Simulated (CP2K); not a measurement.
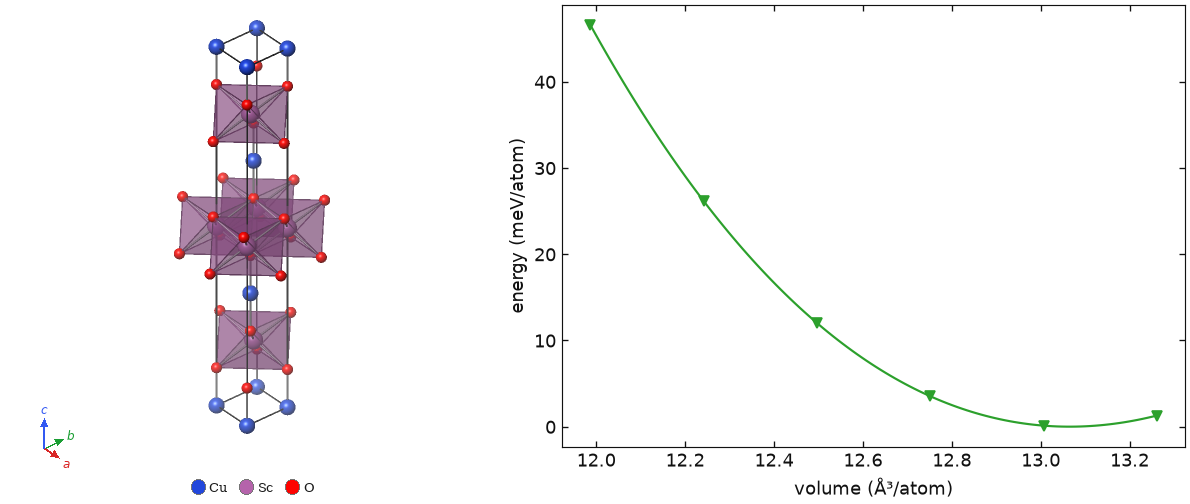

Caption: Energy against volume for ScCuO₂, space group R-3m (No. 166). The conventional cell is drawn beside the plot.

A third-order Birch–Murnaghan fit gives V0 = 13.06 Å³/atom, B0 = 144 GPa and B′ = 4.3. The energy is 46.61 meV/atom at volume 11.99 Å³/atom and 1.29 meV/atom at 13.26 Å³/atom; the lowest computed point is at volume 13.01 Å³/atom (0.12 meV/atom), and no other minimum shows among the points.

Calculation (CP2K 2026.2): DFT in Gaussian orbitals with a plane-wave density, no spin polarisation; energies at scaled volumes of the given cell, shape and fractions fixed, counted from the fit's minimum, third-order Birch-Murnaghan fit. Level: PBE.

k mesh 10×10×10; occupations Fermi–Dirac; smearing width 0.05 eV; potentials GTH PBE with UZH TZVP basis; density cutoff 8163 eV; program settings ngrids 4, basis sets Cu TZVP-MOLOPT-PBE-GTH-q11, basis sets Sc TZVP-MOLOPT-PBE-GTH-q11, basis sets O TZVP-MOLOPT-PBE-GTH-q6, cutoff ry 600 Ry.

Cell as given: a = 5.991 Å, b = 5.991 Å, c = 5.991 Å, α = 31.13°, β = 31.13°, γ = 31.13°; 4 atoms.

Limits of the calculation: shape and atomic fractions are frozen while scaling, which makes layered, chain and framework solids too stiff.

Run time: the PBE equation of state behind this (4 atoms in its input) took 39 min of wall time on one thread of Arm Neoverse V2. The host was shared with other jobs, which can slow a run.
